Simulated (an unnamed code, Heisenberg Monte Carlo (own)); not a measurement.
## MnAlGe: checking a spin model with pencil and paper

The couplings of MnAlGe come from one DFT run. What ordering temperature do they give in mean field, and can the program's values be reproduced by hand?

Main program and level: unnamed code; r²SCAN; plane-wave spin-polarised DFT, collinear, default PAW files, exchange couplings from one run's states.

**What experiment says.**

For MnAlGe, tetragonal ordered Cu2Sb-type (anti-PbFCl) (Bridgman-grown single crystal), “2D‐Berry‐Curvature‐Driven Large Anomalous Hall Effect in Layered Topological Nodal‐Line MnAlGe” (2021, pmc:11469258) gives, by field-cooled magnetisation at 0.1 T along c: ordering temperature (Curie temperature) about 503 K [Read from field-cooled magnetisation in 0.1 T, not zero field].

In doubt: couplings from runs with rigid moments are approximate, which bears on exchange couplings and what follows from them; warnings of the run leave room for a lower electronic state (unnamed code), so energies may not be the lowest and differences between runs may mislead.

## 1. Set-up

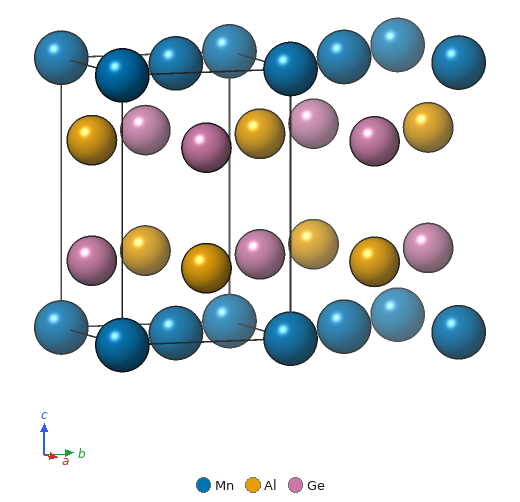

The starting structure, seen slightly off an axis (manganese blue, aluminium orange, germanium pink). 1×2×1 cells are drawn. Some periodic images of atoms are drawn too.

## 2. The couplings

Input file input.yaml:

```yaml
crystal:
  lattice:
    - [3.914, 0.0, 0.0]
    - [0.0, 3.914, 0.0]
    - [0.0, 0.0, 5.933]
  atoms:
    - { symbol: Mn, position: [0.0, 0.0, 0.0], spin: 2.5 }
    - { symbol: Mn, position: [0.5, 0.5, 0.0], spin: 2.5 }
    - { symbol: Al, position: [0.5, 0.0, 0.727] }
    - { symbol: Al, position: [0.0, 0.5, 0.273] }
    - { symbol: Ge, position: [0.5, 0.0, 0.28] }
    - { symbol: Ge, position: [0.0, 0.5, 0.72] }
magnetization:
  spin_polarized: true
kpoints:
  mp_grid: { grid: [10, 10, 6] }
  band_path:
    path:
      - [0.0, 0.0, 0.0]
      - [0.0, 0.5, 0.0]
      - [0.5, 0.5, 0.0]
      - [0.0, 0.0, 0.0]
      - [0.0, 0.0, 0.5]
      - [0.0, 0.5, 0.5]
      - [0.5, 0.5, 0.5]
    npoints: 11
hamiltonian:
  xc: r2scan
scf:
  occupations: { method: fermi_dirac, width: 0.15 }
  lower_state_search: "off"
output:
  write_bands: true
  eigenstates:
    nscf_kmesh: { grid: [12, 12, 8] }
    top_band: c48
    exchange_couplings: { magnetic: [{ species: Mn }], moments: rigid }
checkpoint:
  read: ground.run
```

Started as:

```console
> dft run input.yaml --threads 4 --pin off --max-ram 8192MiB --backend cpu --events-out ev --progress --plain --runs-dir out
```

Numbers of over 12 decimals in the logs are rounded to 6 here.

What it wrote:

```text
[...]
k-point 0 ↑: bands = [... 28 lower, 9.9200, 10.2137, 10.2137, 10.6337, 10.8948, 12.1633, 13.3859, 14.9063, ... 7 higher]
  k-point 1 ↑: bands = [... 28 lower, 9.9446, 10.2246, 10.2246, 10.6330, 10.6336, 12.1633, 13.7499, 14.2002, ... 7 higher]
  k-point 2 ↑: bands = [... 28 lower, 10.0600, 10.2173, 10.3400, 10.3400, 10.6335, 12.1633, 13.2657, 13.2657, ... 7 higher]
  k-point 83 ↓: bands = [... 28 lower, 11.4039, 11.4039, 13.5277, 13.5277, 13.9047, 13.9047, 14.9599, 14.9599, ... 7 higher]
[key lines of the parts left out:]
SCF converged after 2 iterations
Magnetization: 4.6379 μB (34.3189 up, 29.6811 down)
Free energy (F): -17495.649084 eV
Fermi energy:    12.302619 eV
```

It took 90 s on 4 threads of Arm Neoverse V2, shared host; peak memory 1.8 GiB; 5.9 min of CPU time.

This run about the ferromagnetic state, at rigid moments, gave the couplings below. The convention is E = −Σ J_ij e_i·e_j over ordered pairs of unit vectors, so every pair counts twice and J > 0 favours parallel moments. The Mn atoms that carry the moments see the same couplings, so one of them stands for all; s is +1 for neighbours whose moment is parallel in this state and −1 for opposed ones.

| distance (Å) | neighbours z | s | J (meV) |
| --- | --- | --- | --- |
| 2.77 | 4 | +1 | 15.6 |
| 3.91 | 4 | +1 | 6.83 |
| 5.54 | 4 | +1 | -4.37 |
| 5.93 | 2 | +1 | -0.98 |
| 6.19 | 8 | +1 | 0.709 |
| 6.55 | 8 | +1 | -0.62 |
| 7.11 | 8 | +1 | 1.56 |
| 7.83 | 4 | +1 | 0.454 |
| 8.11 | 8 | +1 | 0.0494 |
| 8.30 | 4 | +1 | -0.923 |
| 8.57 | 8 | +1 | -0.248 |
| 8.57 | 8 | +1 | -0.107 |
| 8.75 | 8 | +1 | 0.435 |

Shells beyond 8.75 Å are left out: from this cut on the running sum stays, over the next shells, within 2.5 % of the sum out to 11.7 Å, so closeness to the program's value is partly built in; the exercise shows the formula.

## 3. The molecular field

Replace the neighbours of one spin by their thermal mean, ⟨e_j⟩ = s_j m ẑ. Since each pair enters the energy twice, the spin feels E = −h e_z with h = 2 J₀ m and J₀ = Σ z s J. A classical unit vector in this field has m = L(h/k_BT), and the Langevin function starts as L(x) ≈ x/3. A solution with m ≠ 0 first appears where 2 J₀/(3 k_BT) = 1.

| distance (Å) | z × s × J | term (meV) | running J₀ (meV) | 2 J₀/3k_B (K) |
| --- | --- | --- | --- | --- |
| 2.77 | 4 × (+1) × (15.6) | 62.4 | 62.4 | 483 |
| 3.91 | 4 × (+1) × (6.83) | 27.3 | 89.7 | 694 |
| 5.54 | 4 × (+1) × (-4.37) | -17.5 | 72.2 | 559 |
| 5.93 | 2 × (+1) × (-0.98) | -1.96 | 70.3 | 544 |
| 6.19 | 8 × (+1) × (0.709) | 5.67 | 76.0 | 588 |
| 6.55 | 8 × (+1) × (-0.62) | -4.96 | 71.0 | 549 |
| 7.11 | 8 × (+1) × (1.56) | 12.5 | 83.5 | 646 |
| 7.83 | 4 × (+1) × (0.454) | 1.82 | 85.3 | 660 |
| 8.11 | 8 × (+1) × (0.0494) | 0.395 | 85.7 | 663 |
| 8.30 | 4 × (+1) × (-0.923) | -3.69 | 82.0 | 634 |
| 8.57 | 8 × (+1) × (-0.248) | -1.98 | 80.0 | 619 |
| 8.57 | 8 × (+1) × (-0.107) | -0.856 | 79.2 | 612 |
| 8.75 | 8 × (+1) × (0.435) | 3.48 | 82.6 | 639 |

With k_B = 0.08617 meV/K: T = 2 × 82.63 / (3 × 0.08617) = 639 K. The program, summing all shells, gives 637 K.

## 4. Energies of other orders

The energy of a collinear order is −Σ z s J a spin, with the signs s of that order. Summed by program over every pair out to 11.7 Å, against the free energies of self-consistent runs at a smearing of 0.15 eV (meV a magnetic atom, above «ferro ++»; q in fractions of the reciprocal vectors of the smallest cell):

| typed order | from the couplings | self-consistent | largest moment (μB) |
| --- | --- | --- | --- |
| antiferro q=(0,0,1/2) +−+− | 1.01 | 1.56 | 2.64 |
| antiferro +− | 114 | 102 | 2.85 |
| antiferro q=(1/2,1/2,0) +−+− | 141 | 135 | 2.66 |
| antiferro q=(0,0,1/2) +−−+ | 152 | 152 | 2.83 |

## 5. Summary of results

```yaml
j0_from_the_table: 82.6 meV
mean_field_temperature_by_hand: 639 K
mean_field_temperature_of_the_program: 637 K
```

What this shows: The table gives J₀ = 82.6 meV and a mean-field temperature of 639 K, 0.32 % from the program's value. Summed by distance, the neighbours at 2.77 Å support the order most, with 62.4 meV. The negative terms, 6 of 13, work against the order and lower J₀ by 30.9 meV together. The couplings miss the energies of the other orders by up to 35 %; leaving out the last 1 Å of pairs moves the sums by up to 3.03 meV. Fluctuations lower the estimate: 316 K by Tyablikov, 384 K by Monte Carlo (own code), smoothed heat-capacity peak and 412 K by its susceptibility peak, against 637 K in mean field.

**Limits.** The temperatures are classical; quantum spins would order higher, so which level comes nearest to experiment can rest on a cancellation. On simple test lattices, Monte Carlo cells of this size put the heat-capacity peak about 5 % under the transition. Couplings at another state differ pair by pair by 35 % of their summed size (both at rigid moments), so a Heisenberg model is only rough here. In sibling runs with other settings (strain; 6 of 6 at rigid moments) the mean-field temperature, where this order stays the lowest by its couplings, runs from 790 to 1039 K; it is not, or not firmly, in 3 (isotropic strain +2 %, isotropic strain +4 % and isotropic strain +1 %). This exercise is set only for crystals whose listed pairs give the program's mean-field value within 4 %, so that agreement is no test of the method. Temperatures are for classical spins of fixed length. Couplings at rigid moments can miss size and sign. The cell is a database entry; whether it is the phase that this substance takes at low temperature was not checked, so the results belong to this structure alone. The program's own search for lower states was off in the run that this rests on.

Calculation against experiment:

| quantity | measured | mean field, by hand | Tyablikov | Monte Carlo (own code), smoothed heat-capacity peak | its susceptibility peak |
| --- | --- | --- | --- | --- | --- |
| ordering temperature (K) | 503 | 639 (+27.1 %) | 316 (-37.3 %) | 384 (-23.7 %) | 412 (-18.1 %) |

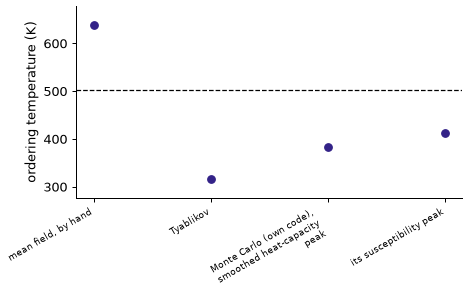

The ordering temperature by level; the dashed line is the measured value.

Measured values from pmc:11469258 (2021).

**Verdict.** For the ordering temperature, of the levels listed nearest comes its susceptibility peak (-18.1 %) and farthest Tyablikov (-37.3 %). No cell relaxation is part of this session.

[Logs and program files are shortened in this print: banners, set-up blocks, solver, clock and traceback lines can be left out without a mark of their own.]

[Logs are printed without paths, hosts, clocks, repeated set-up lines and the standing remarks that a program may print on its own settings, such as how far it seeks lower states.]

[Hosts, paths, dates, database ids (printed as entryN), source tags and the programs' standing remarks are cut or masked in the printed files.]

[Where a cell is said to come from a database of computed structures, the database is the Materials Project.]
